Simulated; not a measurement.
# AlNH (doublet): B3LYP, r2SCANh, wB97M-V over a scan of the scale of all distances, 6-31G

Aim: run AlNH (doublet) with these functionals over a scan of the scale of all distances, and hold them against the top wave-function level at the same points.

Method: 6-31G, all electrons in the functionals; program: unnamed code, Gaussian basis.

Plan: B3LYP, r2SCANh, wB97M-V, at 0.885; 1.000; 1.137; 1.321; 1.509; 1.727; 2.002; 2.425.

16 further runs of the same task are left out: 5 for a known fault of the program, 10 that didn't finish, 1 set aside as unsound or not needed.

## Step 1: What is computed

The geometry derives from a PBE0/def2-TZVP stationary point (not a proven minimum). All distances are scaled together.

3 atoms, charge 0, spin multiplicity 2.

Atoms are counted from 1 here; the program's logs count them from 0.

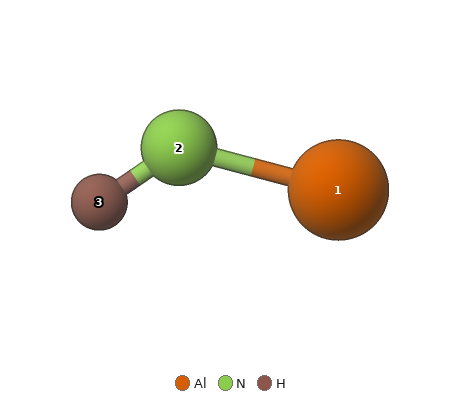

The geometry (aluminium orange, nitrogen green, hydrogen brown); atoms are numbered from 1 in the order of the file.

No dispersion term is added; wB97M-V holds VV10 nonlocal correlation. B3LYP takes the VWN-RPA correlation.

The geometry shown and the zero of energy belong to the point 1.000. The yardstick, FCI, and other wave-function levels (R restricted, U unrestricted, valence and pair active spaces) come from earlier runs.

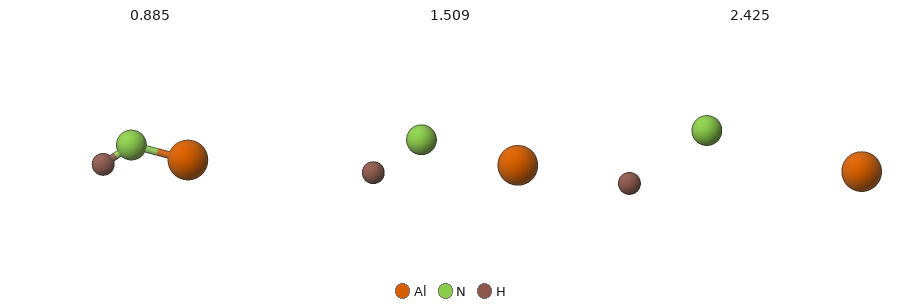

Three points of the scan; sticks are drawn by distance.

## Step 2: B3LYP, 0.885

The input, in.yaml:

```yaml
crystal:
  periodic: [false, false, false]
  atoms:
    - {symbol: Al, position_ang: [0.000000, 0.028918, 0.563325]}
    - {symbol: N, position_ang: [0.000000, -0.094395, -0.969345]}
    - {symbol: H, position_ang: [0.000000, 0.537625, -1.609275]}
basis:
  gaussian: {orbitals: 6-31G}
magnetization: {spin_polarized: true, initial_magnetization: 1}
hamiltonian: {xc: {name: B3LYP}}
```

Started as:

```console
$ dft run in.yaml --threads 1 --pin off --events-out ev --progress --plain --max-ram 2393MiB
```

Standard output, cut to the lines that bear on the results:

```text
Functional definition: B3LYP
  name "B3LYP"
  cite "Stephens, Devlin, Chabalowski & Frisch, J. Phys. Chem. 98, 11623 (1994) doi:10.1021/j100096a001"
  cite "Becke, Phys. Rev. A 38, 3098 (1988) doi:10.1103/PhysRevA.38.3098"
  cite "Lee, Yang & Parr, Phys. Rev. B 37, 785 (1988) doi:10.1103/PhysRevB.37.785"
  cite "Vosko, Wilk & Nusair, Can. J. Phys. 58, 1200 (1980) doi:10.1139/p80-159"
[...]
305 factors; integrals over basis functions are off by at most 2.7e-4 eV
[...]
mean field -8099.19030025 eV, -297.6397537057 hartree, gradient 2.1e-5 eV, S^2 0.765049; 3 other end points of the search recorded, 0 dependent functions left out
reference -8099.19047643 eV, -297.6397601804 hartree; 11, 10 occupied and 13, 14 virtual orbitals, 305 factors
Total energy: -8099.19047643 eV, -297.6397601804 hartree
```

Wall time 1.1 s (1 thread of Arm Neoverse V1, shared host).

From the report: ⟨S²⟩ of the determinant 0.765 (pure doublet: 0.75).

## Step 3: B3LYP, 1.000

The input, in.yaml:

```yaml
crystal:
  periodic: [false, false, false]
  atoms:
    - {symbol: Al, position_ang: [0.000000, 0.032676, 0.636525]}
    - {symbol: N, position_ang: [0.000000, -0.106661, -1.095305]}
    - {symbol: H, position_ang: [0.000000, 0.607486, -1.818390]}
basis:
  gaussian: {orbitals: 6-31G}
magnetization: {spin_polarized: true, initial_magnetization: 1}
hamiltonian: {xc: {name: B3LYP}}
```

Same command.

Standard output, cut to the lines that bear on the results:

```text
Functional definition: B3LYP
  name "B3LYP"
  cite "Stephens, Devlin, Chabalowski & Frisch, J. Phys. Chem. 98, 11623 (1994) doi:10.1021/j100096a001"
  cite "Becke, Phys. Rev. A 38, 3098 (1988) doi:10.1103/PhysRevA.38.3098"
  cite "Lee, Yang & Parr, Phys. Rev. B 37, 785 (1988) doi:10.1103/PhysRevB.37.785"
  cite "Vosko, Wilk & Nusair, Can. J. Phys. 58, 1200 (1980) doi:10.1139/p80-159"
[...]
302 factors; integrals over basis functions are off by at most 2.7e-4 eV
[...]
mean field -8100.54573090 eV, -297.6895648636 hartree, gradient 1.2e-5 eV, S^2 0.781701; 1 other end points of the search recorded, 0 dependent functions left out
reference -8100.54590472 eV, -297.6895712514 hartree; 11, 10 occupied and 13, 14 virtual orbitals, 302 factors
Total energy: -8100.54590472 eV, -297.6895712514 hartree
```

Wall time 1.2 s (1 thread of Arm Neoverse V1, shared host).

From the report: ⟨S²⟩ of the determinant 0.782 (pure doublet: 0.75).

## Step 4: B3LYP, 1.137

The input, in.yaml:

```yaml
crystal:
  periodic: [false, false, false]
  atoms:
    - {symbol: Al, position_ang: [0.000000, 0.037153, 0.723729]}
    - {symbol: N, position_ang: [0.000000, -0.121273, -1.245361]}
    - {symbol: H, position_ang: [0.000000, 0.690712, -2.067509]}
basis:
  gaussian: {orbitals: 6-31G}
magnetization: {spin_polarized: true, initial_magnetization: 1}
hamiltonian: {xc: {name: B3LYP}}
```

The command is unchanged.

Standard output, cut to the lines that bear on the results:

```text
Functional definition: B3LYP
  name "B3LYP"
  cite "Stephens, Devlin, Chabalowski & Frisch, J. Phys. Chem. 98, 11623 (1994) doi:10.1021/j100096a001"
  cite "Becke, Phys. Rev. A 38, 3098 (1988) doi:10.1103/PhysRevA.38.3098"
  cite "Lee, Yang & Parr, Phys. Rev. B 37, 785 (1988) doi:10.1103/PhysRevB.37.785"
  cite "Vosko, Wilk & Nusair, Can. J. Phys. 58, 1200 (1980) doi:10.1139/p80-159"
[...]
302 factors; integrals over basis functions are off by at most 2.4e-4 eV
[...]
mean field -8100.18725813 eV, -297.6763912322 hartree, gradient 7.5e-6 eV, S^2 0.756614; 2 other end points of the search recorded, 0 dependent functions left out
reference -8100.18743285 eV, -297.6763976530 hartree; 11, 10 occupied and 13, 14 virtual orbitals, 302 factors
Total energy: -8100.18743285 eV, -297.6763976530 hartree
```

It took 2.8 s on 1 thread of Arm Neoverse V1, shared host.

From the report: ⟨S²⟩ of the determinant 0.757 (pure doublet: 0.75).

From 1.000: +34.6 kJ/mol.

## Step 5: B3LYP, 1.321

The input, in.yaml:

```yaml
crystal:
  periodic: [false, false, false]
  atoms:
    - {symbol: Al, position_ang: [0.000000, 0.043165, 0.840850]}
    - {symbol: N, position_ang: [0.000000, -0.140899, -1.446898]}
    - {symbol: H, position_ang: [0.000000, 0.802489, -2.402093]}
basis:
  gaussian: {orbitals: 6-31G}
magnetization: {spin_polarized: true, initial_magnetization: 1}
hamiltonian: {xc: {name: B3LYP}}
```

Same command.

Standard output, cut to the lines that bear on the results:

```text
Functional definition: B3LYP
  name "B3LYP"
  cite "Stephens, Devlin, Chabalowski & Frisch, J. Phys. Chem. 98, 11623 (1994) doi:10.1021/j100096a001"
  cite "Becke, Phys. Rev. A 38, 3098 (1988) doi:10.1103/PhysRevA.38.3098"
  cite "Lee, Yang & Parr, Phys. Rev. B 37, 785 (1988) doi:10.1103/PhysRevB.37.785"
  cite "Vosko, Wilk & Nusair, Can. J. Phys. 58, 1200 (1980) doi:10.1139/p80-159"
[...]
302 factors; integrals over basis functions are off by at most 2.2e-4 eV
[...]
mean field -8098.82102232 eV, -297.6261829923 hartree, gradient 1.1e-5 eV, S^2 0.771333; 4 other end points of the search recorded, 0 dependent functions left out
reference -8098.82120567 eV, -297.6261897300 hartree; 11, 10 occupied and 13, 14 virtual orbitals, 302 factors
Total energy: -8098.82120567 eV, -297.6261897300 hartree
```

It took 2.4 s on 1 thread of Arm Neoverse V1, shared host.

From the report: ⟨S²⟩ of the determinant 0.771 (pure doublet: 0.75).

From 1.000: +166.4 kJ/mol.

## Step 6: B3LYP, 1.509

The input, in.yaml:

```yaml
crystal:
  periodic: [false, false, false]
  atoms:
    - {symbol: Al, position_ang: [0.000000, 0.049308, 0.960517]}
    - {symbol: N, position_ang: [0.000000, -0.160951, -1.652815]}
    - {symbol: H, position_ang: [0.000000, 0.916697, -2.743950]}
basis:
  gaussian: {orbitals: 6-31G}
magnetization: {spin_polarized: true, initial_magnetization: 1}
hamiltonian: {xc: {name: B3LYP}}
```

Same command.

Standard output, cut to the lines that bear on the results:

```text
Functional definition: B3LYP
  name "B3LYP"
  cite "Stephens, Devlin, Chabalowski & Frisch, J. Phys. Chem. 98, 11623 (1994) doi:10.1021/j100096a001"
  cite "Becke, Phys. Rev. A 38, 3098 (1988) doi:10.1103/PhysRevA.38.3098"
  cite "Lee, Yang & Parr, Phys. Rev. B 37, 785 (1988) doi:10.1103/PhysRevB.37.785"
  cite "Vosko, Wilk & Nusair, Can. J. Phys. 58, 1200 (1980) doi:10.1139/p80-159"
[...]
302 factors; integrals over basis functions are off by at most 1.9e-4 eV
[...]
mean field -8097.23328094 eV, -297.5678345729 hartree, gradient 1.5e-5 eV, S^2 0.891907; 8 other end points of the search recorded, 0 dependent functions left out
reference -8097.23347398 eV, -297.5678416670 hartree; 11, 10 occupied and 13, 14 virtual orbitals, 302 factors
Total energy: -8097.23347398 eV, -297.5678416670 hartree
```

Run time: 3 s. Hardware: 1 thread of Arm Neoverse V1, shared host.

From the report: ⟨S²⟩ of the determinant 0.892 (pure doublet: 0.75).

From 1.000: +319.6 kJ/mol.

## Step 7: B3LYP, 1.727

The input, in.yaml:

```yaml
crystal:
  periodic: [false, false, false]
  atoms:
    - {symbol: Al, position_ang: [0.000000, 0.056432, 1.099279]}
    - {symbol: N, position_ang: [0.000000, -0.184203, -1.891591]}
    - {symbol: H, position_ang: [0.000000, 1.049129, -3.140359]}
basis:
  gaussian: {orbitals: 6-31G}
magnetization: {spin_polarized: true, initial_magnetization: 1}
hamiltonian: {xc: {name: B3LYP}}
```

Same command.

Standard output, cut to the lines that bear on the results:

```text
Functional definition: B3LYP
  name "B3LYP"
  cite "Stephens, Devlin, Chabalowski & Frisch, J. Phys. Chem. 98, 11623 (1994) doi:10.1021/j100096a001"
  cite "Becke, Phys. Rev. A 38, 3098 (1988) doi:10.1103/PhysRevA.38.3098"
  cite "Lee, Yang & Parr, Phys. Rev. B 37, 785 (1988) doi:10.1103/PhysRevB.37.785"
  cite "Vosko, Wilk & Nusair, Can. J. Phys. 58, 1200 (1980) doi:10.1139/p80-159"
[...]
302 factors; integrals over basis functions are off by at most 2.2e-4 eV
[...]
mean field -8095.84836999 eV, -297.5169400342 hartree, gradient 6.7e-6 eV, S^2 1.432180; 14 other end points of the search recorded, 0 dependent functions left out
reference -8095.84858051 eV, -297.5169477706 hartree; 11, 10 occupied and 13, 14 virtual orbitals, 302 factors
Total energy: -8095.84858051 eV, -297.5169477706 hartree
```

It took 6 s on 1 thread of Arm Neoverse V1, shared host.

From the report: ⟨S²⟩ of the determinant 1.432 (pure doublet: 0.75). The determinant is far from a pure spin state, so its energy mixes those of several spin states (harmless only where they are near-degenerate, as at dissociation).

From 1.000: +453.2 kJ/mol.

## Step 8: B3LYP, 2.002

The input, in.yaml:

```yaml
crystal:
  periodic: [false, false, false]
  atoms:
    - {symbol: Al, position_ang: [0.000000, 0.065418, 1.274324]}
    - {symbol: N, position_ang: [0.000000, -0.213535, -2.192800]}
    - {symbol: H, position_ang: [0.000000, 1.216187, -3.640416]}
basis:
  gaussian: {orbitals: 6-31G}
magnetization: {spin_polarized: true, initial_magnetization: 1}
hamiltonian: {xc: {name: B3LYP}}
```

The command is unchanged.

Standard output, cut to the lines that bear on the results:

```text
Functional definition: B3LYP
  name "B3LYP"
  cite "Stephens, Devlin, Chabalowski & Frisch, J. Phys. Chem. 98, 11623 (1994) doi:10.1021/j100096a001"
  cite "Becke, Phys. Rev. A 38, 3098 (1988) doi:10.1103/PhysRevA.38.3098"
  cite "Lee, Yang & Parr, Phys. Rev. B 37, 785 (1988) doi:10.1103/PhysRevB.37.785"
  cite "Vosko, Wilk & Nusair, Can. J. Phys. 58, 1200 (1980) doi:10.1139/p80-159"
[...]
302 factors; integrals over basis functions are off by at most 2.4e-4 eV
[...]
mean field -8094.91878758 eV, -297.4827785106 hartree, gradient 7.2e-6 eV, S^2 2.046442; 11 other end points of the search recorded, 0 dependent functions left out
reference -8094.91901052 eV, -297.4827867034 hartree; 11, 10 occupied and 13, 14 virtual orbitals, 302 factors
Total energy: -8094.91901052 eV, -297.4827867034 hartree
```

Wall time 4.8 s (1 thread of Arm Neoverse V1, shared host).

From the report: ⟨S²⟩ of the determinant 2.046 (pure doublet: 0.75). The determinant is far from a pure spin state, so its energy mixes those of several spin states (harmless only where they are near-degenerate, as at dissociation).

From 1.000: +542.9 kJ/mol.

## Step 9: B3LYP, 2.425

The input, in.yaml:

```yaml
crystal:
  periodic: [false, false, false]
  atoms:
    - {symbol: Al, position_ang: [0.000000, 0.079240, 1.543574]}
    - {symbol: N, position_ang: [0.000000, -0.258652, -2.656114]}
    - {symbol: H, position_ang: [0.000000, 1.473154, -4.409595]}
basis:
  gaussian: {orbitals: 6-31G}
magnetization: {spin_polarized: true, initial_magnetization: 1}
hamiltonian: {xc: {name: B3LYP}}
```

Launched as before.

Standard output, cut to the lines that bear on the results:

```text
Functional definition: B3LYP
  name "B3LYP"
  cite "Stephens, Devlin, Chabalowski & Frisch, J. Phys. Chem. 98, 11623 (1994) doi:10.1021/j100096a001"
  cite "Becke, Phys. Rev. A 38, 3098 (1988) doi:10.1103/PhysRevA.38.3098"
  cite "Lee, Yang & Parr, Phys. Rev. B 37, 785 (1988) doi:10.1103/PhysRevB.37.785"
  cite "Vosko, Wilk & Nusair, Can. J. Phys. 58, 1200 (1980) doi:10.1139/p80-159"
[...]
304 factors; integrals over basis functions are off by at most 2.7e-4 eV
[...]
mean field -8094.32386558 eV, -297.4609155304 hartree, gradient 1.5e-6 eV, S^2 2.500497; 10 other end points of the search recorded, 0 dependent functions left out
reference -8094.32411665 eV, -297.4609247569 hartree; 11, 10 occupied and 13, 14 virtual orbitals, 304 factors
Total energy: -8094.32411665 eV, -297.4609247569 hartree
```

Run time: 4.2 s. Hardware: 1 thread of Arm Neoverse V1, shared host.

From the report: ⟨S²⟩ of the determinant 2.500 (pure doublet: 0.75). The determinant is far from a pure spin state, so its energy mixes those of several spin states (harmless only where they are near-degenerate, as at dissociation).

From 1.000: +600.3 kJ/mol.

## Step 10: r2SCANh, 0.885

The input, in.yaml:

```yaml
crystal:
  periodic: [false, false, false]
  atoms:
    - {symbol: Al, position_ang: [0.000000, 0.028918, 0.563325]}
    - {symbol: N, position_ang: [0.000000, -0.094395, -0.969345]}
    - {symbol: H, position_ang: [0.000000, 0.537625, -1.609275]}
basis:
  gaussian: {orbitals: 6-31G}
magnetization: {spin_polarized: true, initial_magnetization: 1}
hamiltonian: {xc: {name: r2SCANh}}
```

The command is unchanged.

Standard output, cut to the lines that bear on the results:

```text
Functional definition: r2SCANh
  name "r2SCANh"
  cite "Bursch, Neugebauer, Ehlert & Grimme, J. Chem. Phys. 156, 134105 (2022) doi:10.1063/5.0086040"
  cite "Furness, Kaplan, Ning, Perdew & Sun, J. Phys. Chem. Lett. 11, 8208 (2020) doi:10.1021/acs.jpclett.0c02405"
  cite "Furness, Kaplan, Ning, Perdew & Sun, J. Phys. Chem. Lett. 11, 9248 (2020) doi:10.1021/acs.jpclett.0c03077"
  parent r2scan
[...]
305 factors; integrals over basis functions are off by at most 2.7e-4 eV
[...]
mean field -8096.88673133 eV, -297.5550991095 hartree, gradient 1.7e-5 eV, S^2 0.769223; 2 other end points of the search recorded, 0 dependent functions left out
reference -8096.88674371 eV, -297.5550995644 hartree; 11, 10 occupied and 13, 14 virtual orbitals, 305 factors
Total energy: -8096.88674371 eV, -297.5550995644 hartree
```

Wall time 2 s (1 thread of Arm Neoverse V1, shared host).

From the report: ⟨S²⟩ of the determinant 0.769 (pure doublet: 0.75).

## Step 11: r2SCANh, 1.000

The input, in.yaml:

```yaml
crystal:
  periodic: [false, false, false]
  atoms:
    - {symbol: Al, position_ang: [0.000000, 0.032676, 0.636525]}
    - {symbol: N, position_ang: [0.000000, -0.106661, -1.095305]}
    - {symbol: H, position_ang: [0.000000, 0.607486, -1.818390]}
basis:
  gaussian: {orbitals: 6-31G}
magnetization: {spin_polarized: true, initial_magnetization: 1}
hamiltonian: {xc: {name: r2SCANh}}
```

The command is unchanged.

Standard output, cut to the lines that bear on the results:

```text
Functional definition: r2SCANh
  name "r2SCANh"
  cite "Bursch, Neugebauer, Ehlert & Grimme, J. Chem. Phys. 156, 134105 (2022) doi:10.1063/5.0086040"
  cite "Furness, Kaplan, Ning, Perdew & Sun, J. Phys. Chem. Lett. 11, 8208 (2020) doi:10.1021/acs.jpclett.0c02405"
  cite "Furness, Kaplan, Ning, Perdew & Sun, J. Phys. Chem. Lett. 11, 9248 (2020) doi:10.1021/acs.jpclett.0c03077"
  parent r2scan
[...]
302 factors; integrals over basis functions are off by at most 2.7e-4 eV
[...]
mean field -8098.16379906 eV, -297.6020304830 hartree, gradient 8.4e-6 eV, S^2 0.816233; 3 other end points of the search recorded, 0 dependent functions left out
reference -8098.16381067 eV, -297.6020309095 hartree; 11, 10 occupied and 13, 14 virtual orbitals, 302 factors
Total energy: -8098.16381067 eV, -297.6020309095 hartree
```

Wall time 2.6 s (1 thread of Arm Neoverse V1, shared host).

From the report: ⟨S²⟩ of the determinant 0.816 (pure doublet: 0.75).

## Step 12: r2SCANh, 1.137

The input, in.yaml:

```yaml
crystal:
  periodic: [false, false, false]
  atoms:
    - {symbol: Al, position_ang: [0.000000, 0.037153, 0.723729]}
    - {symbol: N, position_ang: [0.000000, -0.121273, -1.245361]}
    - {symbol: H, position_ang: [0.000000, 0.690712, -2.067509]}
basis:
  gaussian: {orbitals: 6-31G}
magnetization: {spin_polarized: true, initial_magnetization: 1}
hamiltonian: {xc: {name: r2SCANh}}
```

Launched as before.

Standard output, cut to the lines that bear on the results:

```text
Functional definition: r2SCANh
  name "r2SCANh"
  cite "Bursch, Neugebauer, Ehlert & Grimme, J. Chem. Phys. 156, 134105 (2022) doi:10.1063/5.0086040"
  cite "Furness, Kaplan, Ning, Perdew & Sun, J. Phys. Chem. Lett. 11, 8208 (2020) doi:10.1021/acs.jpclett.0c02405"
  cite "Furness, Kaplan, Ning, Perdew & Sun, J. Phys. Chem. Lett. 11, 9248 (2020) doi:10.1021/acs.jpclett.0c03077"
  parent r2scan
[...]
302 factors; integrals over basis functions are off by at most 2.4e-4 eV
[...]
mean field -8097.70723294 eV, -297.5852519876 hartree, gradient 9.7e-6 eV, S^2 0.796746; 6 other end points of the search recorded, 0 dependent functions left out
reference -8097.70724401 eV, -297.5852523943 hartree; 11, 10 occupied and 13, 14 virtual orbitals, 302 factors
Total energy: -8097.70724401 eV, -297.5852523943 hartree
```

Run time: 7.5 s. Hardware: 1 thread of Arm Neoverse V1, shared host.

From the report: ⟨S²⟩ of the determinant 0.797 (pure doublet: 0.75).

From 1.000: +44.1 kJ/mol.

(Part 1 of 3 ends here.)
